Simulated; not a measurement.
# ZrSe3: lattice vibrations and screening, part 2 of 4

The task, for ZrSe3: relax the cell, relax to small forces and stress and get the zone-centre modes.

DFT PBE+D3(BJ), scalar-relativistic, plane waves, PAW. Earlier steps stand in the parts before.

## (4) Relaxation repeated from the new cell

input.yaml

```yaml
crystal:
  lattice:
    - [5.3523852009, 0.0, 0.0101080671]
    - [0.0, 3.7237764078, 0.0]
    - [-1.1986335044, 0.0, 9.2626526288]
  atoms:
    - { symbol: Zr, position: [0.2851649712, 0.25, 0.6603255093] }
    - { symbol: Zr, position: [0.7148350288, 0.75, 0.3396744907] }
    - { symbol: Se, position: [0.7631150245, 0.25, 0.5561542573] }
    - { symbol: Se, position: [0.2368849755, 0.75, 0.4438457427] }
    - { symbol: Se, position: [0.4474727704, 0.25, 0.1710909434] }
    - { symbol: Se, position: [0.5525272296, 0.75, 0.8289090566] }
    - { symbol: Se, position: [0.8913532244, 0.25, 0.1603005674] }
    - { symbol: Se, position: [0.1086467756, 0.75, 0.8396994326] }
basis:
  ecutwfc: 420
kpoints:
  mp_grid: { grid: [8, 10, 4] }
hamiltonian:
  xc: pbe
  dispersion: d3bj
scf:
  occupations: { method: gaussian, width: 0.1 }
output:
  forces: true
  stress: true
  eigenvalues: true
  write_density: true
  write_potential: true
  elf: true
  volumetric_format: npy
relax:
  adjacent_minimum: "off"
  f_tol: 0.005
  max_steps: 80
  cell: { stress_tol: 0.05 }
```

The run is started by

```console
> dft run input.yaml --threads 8 --pin off --max-ram 22528MiB --backend cpu --events-out ev --progress --plain --runs-dir out
```

The log of the run:

```text
Warning: RAYON_NUM_THREADS=8 ignored (pool sized by the plan → 8); use --threads N
Engine: dft, x86_64-unknown-linux-gnu
Pseudopotentials: kind: paw
Pseudopotential: Zr, paw, valence charge 12, recommended cutoff 420 eV (normal), Zr.paw
Pseudopotential: Se, paw, valence charge 16, recommended cutoff 420 eV (normal), Se.paw
Functional definition: PBE
  parameter kappa = 0.804
  parameter beta = 0.06672455060314922
  exchange = pbe_x(kappa = kappa, mu = beta*pi^2/3)
  correlation = pbe_c(beta = beta)
Crystal: 8 atoms, lattice volume = 184.660 Å³
Basis set: ecut = 420 eV, 3589 PW (Γ), exchange–correlation on 72×50×128 points (8 copies of the dense FFT grid, shifted against one another)
Bands: 72, of which v1, the nominal top of the filled ones, is band 60 counted from 1 (59 counted from 0)
Symmetry: 4 space group operations
Space group: P21/m (ITA 11), of the structure as read, at distance tolerance 5.7e-5 Å
k-points: 108 of 320
Non-local potential: Zr, projectors of the file, l = 0: 3, l = 1: 2, l = 2: 2, l = 3: 2
Non-local potential: Se, projectors of the file, l = 0: 2, l = 1: 2, l = 2: 3, l = 3: 1
PAW form: soft (Blöchl's): semilocal exchange-correlation on the pseudo side does not see the compensation charge
PAW one-centre angular grid: Zr, 590 points (default); XC on 64 Gauss nodes
PAW one-centre angular grid: Se, 590 points (default); XC on 64 Gauss nodes
Initial density: superposition of atomic densities (neutral atoms: chi_scale 0, normalization atom), corrected by the library's trained network
Initial wavefunctions: pseudopotential atomic-orbital guess
Functional: x = pbe(κ = 0.804, μ = 0.2195149727645171), c = pbe(β = 0.06672455060314922)
SCF iter   1: F=—  HF=-41193.871956 eV  |F-HF|=—  |Δ(HF+E_count)|=         —  Δρ=4.29e-3  dr2=9.03e-2  ethr=1.77e-3  ⟨swp⟩=5.5  Hψ=27943  notcnv=0  defer=3
preconditioner: auto → LDOS  [metal: Δε(μ)=0.079 eV  Ē_g=8.568 eV  σ=0.100 eV  W_gap=0.42  n_scr=50 (ndim 8)  ℏωp=18.1 eV  f_vac=0.036  D(μ)=0.49/eV (n_scr^D=2)  β→1.0]
SCF iter   2: F=—  HF=-41193.958635 eV  |F-HF|=—  |Δ(HF+E_count)|=   8.67e-2  Δρ=7.23e-3  dr2=6.60e-1  ethr=7.53e-5  ⟨swp⟩=2.1  Hψ=12619  notcnv=0  defer=563
SCF iter   3: F=—  HF=-41193.872218 eV  |F-HF|=—  |Δ(HF+E_count)|=   8.64e-2  Δρ=1.68e-3  dr2=2.11e-2  ethr=7.53e-5  ⟨swp⟩=2.0  Hψ=10972  notcnv=0  defer=563
SCF iter   4: F=—  HF=-41193.868766 eV  |F-HF|=—  |Δ(HF+E_count)|=   3.45e-3  Δρ=4.71e-4  dr2=1.07e-3  ethr=1.76e-5  ⟨swp⟩=2.0  Hψ=9795  notcnv=0  defer=380
SCF iter   5: F=—  HF=-41193.868561 eV  |F-HF|=—  |Δ(HF+E_count)|=   2.05e-4  Δρ=9.07e-5  dr2=1.37e-5  ethr=8.95e-7  ⟨swp⟩=2.0  Hψ=9439  notcnv=0  defer=380
SCF iter   6: F=—  HF=-41193.868534 eV  |F-HF|=—  |Δ(HF+E_count)|=   2.65e-5  Δρ=2.73e-5  dr2=8.94e-7  ethr=1.14e-8  ⟨swp⟩=2.0  Hψ=13986  notcnv=0  defer=348
SCF iter   7: F=-41193.868536 eV  HF=-41193.868536 eV  |F-HF|=1.09e-7  |Δ(HF+E_count)|=   1.21e-6  Δρ=8.34e-6  dr2=8.34e-8  ethr=8.33e-11  ⟨swp⟩=12.2  Hψ=65516  notcnv=0
SCF 1 converged in 7 iterations: F = -41193.868536 eV  dr2 = 8.34e-8
relax step   1: F+E_penalty+E_count = -41193.86853573 eV  Δ(F+E_penalty+E_count) = +0.000e0 eV  max|allowed force component| = 2.023e-2 eV/Å  Δτ_max = 0.0000 Å  P = +0.002 GPa  Ω = 184.660 Å³  (7 SCF iters, dr2 threshold 1.00e-7 eV, accepted)
Crystal: 8 atoms, lattice volume = 183.948 Å³
Basis set: ecut = 420 eV, 3569 PW (Γ), exchange–correlation on 72×50×128 points (8 copies of the dense FFT grid, shifted against one another)
Initial density: handed on by an earlier stage of this run
Initial wavefunctions: those handed on with the density
iter 1 solved again at ethr=3.98e-6 eV; its pass at ethr=3.10e-3 eV (dr2=4.77e-3 eV) is discarded
SCF iter   1: F=—  HF=-41193.869275 eV  |F-HF|=—  |Δ(HF+E_count)|=         —  Δρ=1.38e-3  dr2=4.79e-3  ethr=3.98e-6  ⟨swp⟩=2.0  Hψ=25483  notcnv=0
preconditioner: auto → LDOS  [metal: Δε(μ)=0.027 eV  Ē_g=8.593 eV  σ=0.100 eV  W_gap=0.15  n_scr=50 (ndim 8)  ℏωp=18.2 eV  f_vac=0.031  D(μ)=1.18/eV (n_scr^D=2)  β→1.0]
SCF iter   2: F=—  HF=-41193.871518 eV  |F-HF|=—  |Δ(HF+E_count)|=   2.24e-3  Δρ=1.57e-3  dr2=1.63e-2  ethr=3.98e-6  ⟨swp⟩=2.0  Hψ=14938  notcnv=0  recentre
SCF iter   3: F=—  HF=-41193.868100 eV  |F-HF|=—  |Δ(HF+E_count)|=   3.42e-3  Δρ=4.56e-4  dr2=8.96e-4  ethr=3.98e-6  ⟨swp⟩=3.0  Hψ=14061  notcnv=0
SCF iter   4: F=—  HF=-41193.867947 eV  |F-HF|=—  |Δ(HF+E_count)|=   1.53e-4  Δρ=1.15e-4  dr2=2.57e-5  ethr=7.46e-7  ⟨swp⟩=2.0  Hψ=9503  notcnv=0
SCF iter   5: F=—  HF=-41193.867913 eV  |F-HF|=—  |Δ(HF+E_count)|=   3.44e-5  Δρ=2.37e-5  dr2=6.53e-7  ethr=2.14e-8  ⟨swp⟩=2.0  Hψ=9403  notcnv=0
SCF iter   6: F=—  HF=-41193.867911 eV  |F-HF|=—  |Δ(HF+E_count)|=   1.07e-6  Δρ=4.61e-6  dr2=4.42e-8  ethr=5.44e-10  ⟨swp⟩=2.0  Hψ=10381  notcnv=0
SCF iter   7: F=-41193.867911 eV  HF=-41193.867911 eV  |F-HF|=1.80e-9  |Δ(HF+E_count)|=   1.08e-9  Δρ=1.40e-6  dr2=3.25e-9  ethr=2.13e-11  ⟨swp⟩=7.1  Hψ=46492  notcnv=0
SCF 2 converged in 7 iterations: F = -41193.867911 eV  dr2 = 3.25e-9
relax step   2: F+E_penalty+E_count = -41193.86791146 eV  Δ(F+E_penalty+E_count) = +6.243e-4 eV  max|allowed force component| = 3.454e-2 eV/Å  Δτ_max = 0.0162 Å  P = -0.026 GPa  Ω = 183.948 Å³  energy of the carried Pulay correction = +7.042e-5 eV  (7 SCF iters, dr2 threshold 2.56e-8 eV, rejected (line search))
Crystal: 8 atoms, lattice volume = 184.354 Å³
Basis set: ecut = 420 eV, 3581 PW (Γ), exchange–correlation on 72×50×128 points (8 copies of the dense FFT grid, shifted against one another)
iter 1 solved again at ethr=1.73e-6 eV; its pass at ethr=3.10e-3 eV (dr2=2.07e-3 eV) is discarded
SCF iter   1: F=—  HF=-41193.869433 eV  |F-HF|=—  |Δ(HF+E_count)|=         —  Δρ=9.20e-4  dr2=2.05e-3  ethr=1.73e-6  ⟨swp⟩=2.0  Hψ=25640  notcnv=0
preconditioner: auto → LDOS  [metal: Δε(μ)=0.027 eV  Ē_g=8.597 eV  σ=0.100 eV  W_gap=0.15  n_scr=50 (ndim 8)  ℏωp=18.1 eV  f_vac=0.035  D(μ)=1.10/eV (n_scr^D=2)  β→1.0]
SCF iter   2: F=—  HF=-41193.870464 eV  |F-HF|=—  |Δ(HF+E_count)|=   1.03e-3  Δρ=1.03e-3  dr2=7.58e-3  ethr=1.71e-6  ⟨swp⟩=2.0  Hψ=14526  notcnv=0  recentre
SCF iter   3: F=—  HF=-41193.868942 eV  |F-HF|=—  |Δ(HF+E_count)|=   1.52e-3  Δρ=3.17e-4  dr2=4.38e-4  ethr=1.71e-6  ⟨swp⟩=2.0  Hψ=13421  notcnv=0
SCF iter   4: F=—  HF=-41193.868871 eV  |F-HF|=—  |Δ(HF+E_count)|=   7.10e-5  Δρ=8.09e-5  dr2=1.01e-5  ethr=3.65e-7  ⟨swp⟩=2.0  Hψ=9503  notcnv=0
SCF iter   5: F=—  HF=-41193.868840 eV  |F-HF|=—  |Δ(HF+E_count)|=   3.18e-5  Δρ=1.65e-5  dr2=2.61e-7  ethr=8.45e-9  ⟨swp⟩=2.0  Hψ=9511  notcnv=0
SCF iter   6: F=—  HF=-41193.868840 eV  |F-HF|=—  |Δ(HF+E_count)|=   2.26e-7  Δρ=2.87e-6  dr2=2.26e-8  ethr=2.17e-10  ⟨swp⟩=2.0  Hψ=10742  notcnv=0
SCF iter   7: F=—  HF=-41193.868840 eV  |F-HF|=—  |Δ(HF+E_count)|=   1.75e-9  Δρ=1.06e-6  dr2=3.53e-9  ethr=1.88e-11  ⟨swp⟩=2.0  Hψ=14081  notcnv=0
SCF iter   8: F=—  HF=-41193.868840 eV  |F-HF|=—  |Δ(HF+E_count)|=  2.84e-10  Δρ=3.51e-7  dr2=2.17e-10  ethr=2.94e-12  ⟨swp⟩=2.0  Hψ=9877  notcnv=0
SCF iter   9: F=-41193.868840 eV  HF=-41193.868840 eV  |F-HF|=4.37e-11  |Δ(HF+E_count)|=  2.11e-10  Δρ=1.33e-7  dr2=1.92e-11  ethr=1.00e-12  ⟨swp⟩=5.9  Hψ=36550  notcnv=0
SCF 3 converged in 9 iterations: F = -41193.868840 eV  dr2 = 1.92e-11
relax step   3: F+E_penalty+E_count = -41193.86883981 eV  Δ(F+E_penalty+E_count) = -3.041e-4 eV  max|allowed force component| = 1.823e-2 eV/Å  Δτ_max = 0.0053 Å  P = -0.029 GPa  Ω = 184.354 Å³  energy of the carried Pulay correction = +3.019e-5 eV  (9 SCF iters, accepted)
[... 10 lines left out ...]
relax step   4: F+E_penalty+E_count = -41193.86890865 eV  Δ(F+E_penalty+E_count) = -6.884e-5 eV  max|allowed force component| = 6.335e-3 eV/Å  Δτ_max = 0.0020 Å  P = +0.011 GPa  Ω = 184.212 Å³  energy of the carried Pulay correction = +4.426e-5 eV  (5 SCF iters, dr2 threshold 2.08e-8 eV, accepted)
[... 10 lines left out ...]
relax step   5: F+E_penalty+E_count = -41193.86893863 eV  Δ(F+E_penalty+E_count) = -2.997e-5 eV  max|allowed force component| = 3.459e-3 eV/Å  Δτ_max = 0.0024 Å  P = +0.002 GPa  Ω = 184.184 Å³  energy of the carried Pulay correction = +4.699e-5 eV  (6 SCF iters, dr2 threshold 2.51e-9 eV, accepted)
Initial wavefunctions: pseudopotential atomic-orbital guess (no wavefunctions were taken with the density)
iter 1 solved again at ethr=3.00e-8 eV; its pass at ethr=3.10e-3 eV (dr2=3.60e-5 eV) is discarded
SCF iter   1: F=—  HF=-41193.868916 eV  |F-HF|=—  |Δ(HF+E_count)|=         —  Δρ=2.48e-6  dr2=2.87e-9  ethr=3.00e-8  ⟨swp⟩=3.1  Hψ=50181  notcnv=0
eigensolver tolerance schedule: the retry pair's looser diagonalisation over-reported the residual by 12554.00 of it (diagonalisation noise at 0.14 of the residual, at the tolerance the schedule requests for it); recorded, not acted on — ethr = c·dr2/N_el stays at c = 1.0e-1
preconditioner: auto → LDOS  [metal: Δε(μ)=0.013 eV  Ē_g=8.597 eV  σ=0.100 eV  W_gap=0.07  n_scr=50 (ndim 8)  ℏωp=18.1 eV  f_vac=0.035  D(μ)=1.18/eV (n_scr^D=2)  β→1.0]
SCF iter   2: F=—  HF=-41193.868890 eV  |F-HF|=—  |Δ(HF+E_count)|=   2.62e-5  Δρ=9.52e-7  dr2=3.49e-9  ethr=2.39e-12  ⟨swp⟩=3.0  Hψ=18335  notcnv=0
SCF iter   3: F=—  HF=-41193.868890 eV  |F-HF|=—  |Δ(HF+E_count)|=   1.12e-9  Δρ=4.00e-7  dr2=3.63e-10  ethr=2.39e-12  ⟨swp⟩=2.0  Hψ=14051  notcnv=0
SCF iter   4: F=-41193.868890 eV  HF=-41193.868890 eV  |F-HF|=3.64e-11  |Δ(HF+E_count)|=  2.91e-11  Δρ=1.54e-7  dr2=6.44e-11  ethr=1.00e-12  ⟨swp⟩=4.5  Hψ=37874  notcnv=0
SCF 6 converged in 4 iterations: F = -41193.868890 eV  dr2 = 6.44e-11
relax step   6: F+E_penalty+E_count = -41193.86888999 eV  Δ(F+E_penalty+E_count) = +4.864e-5 eV  max|allowed force component| = 3.440e-3 eV/Å  Δτ_max = 0.0000 Å  P = +0.002 GPa  Ω = 184.184 Å³  stress off target by 1.10e-2 GPa  SCF on the basis re-selected at this cell (its energy is not comparable with the rows above)  (4 SCF iters)
basis re-selected at this cell: Δ(F+E_penalty+E_count) = +4.864e-5 eV, ΔP = -0.000 GPa vs the last step (what re-selecting the basis moved, of the pressure what is left beyond the Pulay correction that the steps carried, after the strain that the cell walked since its last selection, with what the two solves' SCF thresholds leave and, on support functions, any second-order correction that the steps lacked; it is no measure of the basis error at this ecutwfc). This SCF's stress stands 1.10e-2 GPa from its target on what of the cell is left free (relax.cell.stress_tol is 5.00e-2 GPa) and its largest allowed force component is 3.44e-3 eV/Å (relax.f_tol is 5.00e-3 eV/Å): within both
SCF converged after 4 iterations
Free energy (F): -41193.868890 eV
Harris-Foulkes:  -41193.868890 eV  (|F-HF|=3.64e-11)
Internal energy: -41193.863007 eV  (E = F + TS)
E sigma→0 (E₀):  -41193.865949 eV
Entropy (-TS):   -0.005883 eV (-0.735 meV/atom)
Fermi energy:    10.129606 eV
--- Per-component energies (eV) ---
  E_band       = -2400.379137
  E_kinetic    = 1381.259722
  E_local      = -15809.429687  (includes V_loc(G=0)·N_el)
  E_nonlocal   = -3415.951382
  E_hartree    = 7633.216293
  E_xc         = -952.754330
  E_vxc        = -976.534303  (∫ρ·V_xc dr)
  E_paw        = -17375.050572  (= ΣΔE_a)
  E_vpaw       = 1153.847564  (= ΣTr[D̂ρ^β])
  E_aug_tail   = -0.003569  (compensation charges beyond the density's cutoff)
  E_ewald      = -12651.813482
  E_disp       = -3.336000  (pairwise vdW)
  E_smearing   = -0.005883  (= −TS)
  E_closure    = -0.000000  (closes the sum)
  Σ components = -41193.868890   (vs F -41193.868890, Δ=0.00e0)
--- Forces (eV/Å), atoms counted from 1 ---
  atom   1  Zr     0.00269736    -0.00000000     0.00100204
  atom   2  Zr    -0.00269736     0.00000000    -0.00100204
  atom   3  Se    -0.00075686     0.00000000    -0.00155500
  atom   4  Se     0.00075686    -0.00000000     0.00155500
  atom   5  Se     0.00343983    -0.00000000    -0.00121880
  atom   6  Se    -0.00343983     0.00000000     0.00121880
  atom   7  Se     0.00050809     0.00000000     0.00220972
  atom   8  Se    -0.00050809    -0.00000000    -0.00220972
  max |Σ_I F_I| component: 4.34e-19 eV/Å
--- Stress (GPa, compression-positive) ---
        0.000540      -0.000000       0.002913
       -0.000000       0.010971       0.000000
        0.002913       0.000000      -0.006994
  P = ⅓ Tr σ = 0.0015 GPa (0.015 kbar)
--- Band table (eV; the first three rows and the last of 108) ---
  k-point 0: bands = ["-38.9879", "-38.9873", "-37.7874", "-37.7874", "-37.7075", "-37.7074", "-37.6969", "-37.6968", "-37.6939", "-37.6937", "-37.6612", "-37.6611", "-37.6567", "-37.6566", "-37.5028", "-37.5026", "-37.4995", "-37.4995", "-37.4702", "-37.4700", "-37.4673", "-37.4673", "-36.8742", "-36.8728", "-36.8709", "-36.8706", "-36.8662", "-36.8655", "-36.8641", "-36.8620", "-36.8597", "-36.8592", "-17.1161", "-17.0869", "-17.0090", "-17.0029", "-16.9603", "-16.9434", "-4.7922", "-4.3747", "-2.9023", "-1.8336", "-1.0351", "-1.0020", "3.9537", "4.3183", "5.4871", "5.5068", "5.6842", "7.0177", "7.2361", "7.4882", "8.1013", "8.9474", "9.1765", "9.3914", "9.3914", "9.5021", "9.8900", "10.2025", "10.7799", "11.1433", "12.8316", "13.0132", "13.1735", "13.3898", "13.4692", "13.6531", "13.7163", "14.2011", "14.6810", "14.8941"]
  k-point 1: bands = ["-38.9879", "-38.9873", "-37.7874", "-37.7874", "-37.7075", "-37.7074", "-37.6969", "-37.6968", "-37.6939", "-37.6937", "-37.6612", "-37.6611", "-37.6567", "-37.6566", "-37.5028", "-37.5026", "-37.4995", "-37.4995", "-37.4702", "-37.4700", "-37.4673", "-37.4673", "-36.8742", "-36.8728", "-36.8709", "-36.8706", "-36.8662", "-36.8655", "-36.8641", "-36.8620", "-36.8597", "-36.8592", "-17.1160", "-17.0870", "-17.0090", "-17.0029", "-16.9603", "-16.9434", "-4.7495", "-4.4380", "-2.8744", "-1.8337", "-1.0358", "-1.0019", "3.9858", "4.2931", "4.9462", "5.5259", "6.4175", "7.0106", "7.2241", "7.4922", "8.1508", "8.9281", "8.9942", "9.2837", "9.3987", "9.4945", "9.8591", "10.1438", "10.6409", "11.2769", "12.8832", "12.9570", "13.1837", "13.3862", "13.4039", "13.6315", "13.6956", "14.4208", "14.7096", "15.0245"]
  k-point 2: bands = ["-38.9879", "-38.9873", "-37.7874", "-37.7874", "-37.7075", "-37.7074", "-37.6969", "-37.6968", "-37.6939", "-37.6937", "-37.6612", "-37.6612", "-37.6567", "-37.6566", "-37.5028", "-37.5026", "-37.4995", "-37.4995", "-37.4702", "-37.4700", "-37.4673", "-37.4673", "-36.8742", "-36.8728", "-36.8709", "-36.8706", "-36.8662", "-36.8655", "-36.8641", "-36.8620", "-36.8597", "-36.8592", "-17.1160", "-17.0871", "-17.0090", "-17.0029", "-16.9603", "-16.9434", "-4.6788", "-4.5284", "-2.8474", "-1.8338", "-1.0364", "-1.0018", "4.0421", "4.2348", "4.7298", "5.5256", "6.9267", "7.0031", "7.2137", "7.5604", "8.2008", "8.5059", "8.9465", "9.2989", "9.4075", "9.4854", "9.8331", "10.0840", "10.5922", "11.3312", "12.8852", "12.9684", "13.2013", "13.3178", "13.4064", "13.6176", "13.6712", "14.6208", "14.7186", "15.1022"]
  k-point 107: bands = ["-38.9809", "-38.9809", "-37.7806", "-37.7806", "-37.7128", "-37.7128", "-37.6953", "-37.6953", "-37.6941", "-37.6941", "-37.6624", "-37.6624", "-37.6583", "-37.6583", "-37.5018", "-37.5018", "-37.4989", "-37.4989", "-37.4695", "-37.4695", "-37.4667", "-37.4667", "-36.8741", "-36.8741", "-36.8706", "-36.8706", "-36.8652", "-36.8652", "-36.8631", "-36.8631", "-36.8587", "-36.8587", "-17.1774", "-17.1774", "-17.0627", "-17.0627", "-16.9371", "-16.9371", "-3.8081", "-3.8081", "-2.0328", "-2.0328", "-1.8712", "-1.8712", "4.9197", "4.9197", "6.1834", "6.1834", "6.4430", "6.4430", "7.2098", "7.2098", "7.5332", "7.5332", "7.8478", "7.8478", "8.4293", "8.4293", "8.6253", "8.6253", "10.3536", "10.3536", "12.6518", "12.6518", "13.0135", "13.0135", "13.4851", "13.4851", "14.1356", "14.1356", "14.8441", "14.8441"]
--- Relaxed structure (5 steps of the walk, 4 accepted, 1 SCFs on fresh bases) ---
  F+E_penalty+E_count = -41193.86888999 eV   max|allowed force component| = 3.440e-3 eV/Å   (the final SCF, on the basis selected at the relaxed cell)
  cell:  # Å, volume = 184.1845 Å³
    - [5.345634625949862, 4.786417556413715e-19, 0.012263677932350434]
    - [3.3277917867045363e-19, 3.7183539487786397, 1.1797768555761068e-19]
    - [-1.1933929143289912, 1.863447130432789e-19, 9.263491850780225]
  atoms:
    - { symbol: Zr, position: [0.285123423974592, 0.25000000000000006, 0.6609618821501996] }
    - { symbol: Zr, position: [0.7148765760254079, 0.7500000000000002, 0.3390381178498007] }
    - { symbol: Se, position: [0.7630482499658473, 0.25000000000000006, 0.5561807808847622] }
    - { symbol: Se, position: [0.2369517500341527, 0.7500000000000002, 0.44381921911523803] }
    - { symbol: Se, position: [0.4470743269661517, 0.25000000000000006, 0.17054368305291062] }
    - { symbol: Se, position: [0.5529256730338483, 0.7500000000000002, 0.8294563169470895] }
    - { symbol: Se, position: [0.8928926285494934, 0.25000000000000006, 0.16012423381260943] }
    - { symbol: Se, position: [0.10710737145050658, 0.7500000000000002, 0.8398757661873908] }
```

It took 58 s on 8 threads of an x86-64 CPU, shared host; peak memory 1.6 GiB.

Step by step:

| step | E - E(step 1) (eV/cell) | largest force component (eV/Å) | pressure (GPa) | volume (Å³) |
| --- | --- | --- | --- | --- |
| 1 | 0.0000 | 0.0202 | 0.00 | 184.66 |
| 2 | 0.0006 | 0.0345 | -0.03 | 183.95 |
| 3 | -0.0003 | 0.0182 | -0.03 | 184.35 |
| 4 | -0.0004 | 0.0063 | 0.01 | 184.21 |
| 5 | -0.0004 | 0.0035 | 0.00 | 184.18 |
| 6 | -0.0004 | 0.0034 | 0.00 | 184.18 |

Step 1 is the start. Step 6 repeats the geometry before it on a plane-wave basis chosen anew for that cell, so its energy need not be comparable with the rows above. Step 2 was tried and not accepted.

|  | before | after | change |
| --- | --- | --- | --- |
| a (Å) | 5.352 | 5.346 | -0.1 % |
| b (Å) | 3.724 | 3.718 | -0.1 % |
| c (Å) | 9.340 | 9.340 | 0.0 % |
| β (°) | 97.27 | 97.21 | -0.1 % |
| volume (Å³/atom) | 23.08 | 23.02 | -0.3 % |
| shortest distance (Å) | 2.391 | 2.397 | +0.3 % |
| space group (0.01 Å) | P2_1/m | P2_1/m | same |

The run keeps the 4 symmetry operations of the start, so it could not have lowered the symmetry.

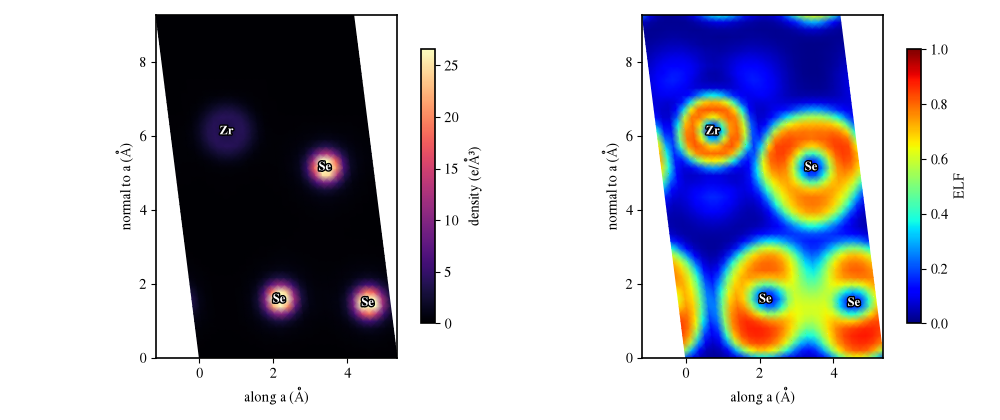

Density (left) and ELF (right) in a lattice plane of the grid's cell (edges 5.35 and 9.34 Å, at 0.250 of the third edge), which holds Zr and Se. Only atoms in the plane are labelled; the density scale stops at 26.55 e/Å³. Both are smooth fields of the valence electrons: close to the nuclei they are not physical.

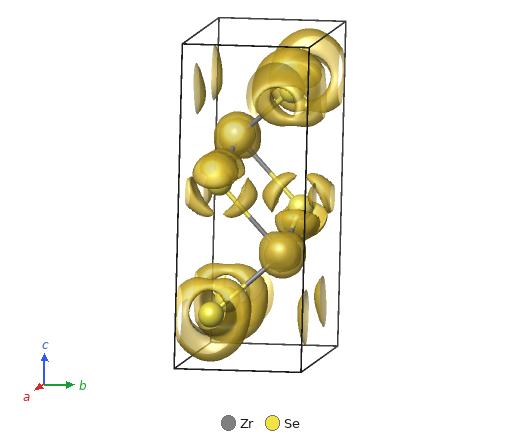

Surface of ELF = 0.79, drawn in one cell.

The highest ELF values outside the cores: 0.88 beside Se, off the lines to its neighbours, 0.9 Å from Se; 0.85 on the Se–Zr line, 0.9 Å from Se; 0.85 in the shell around Se, 0.9 Å from Se.

(Part 2 of 4 ends here.)
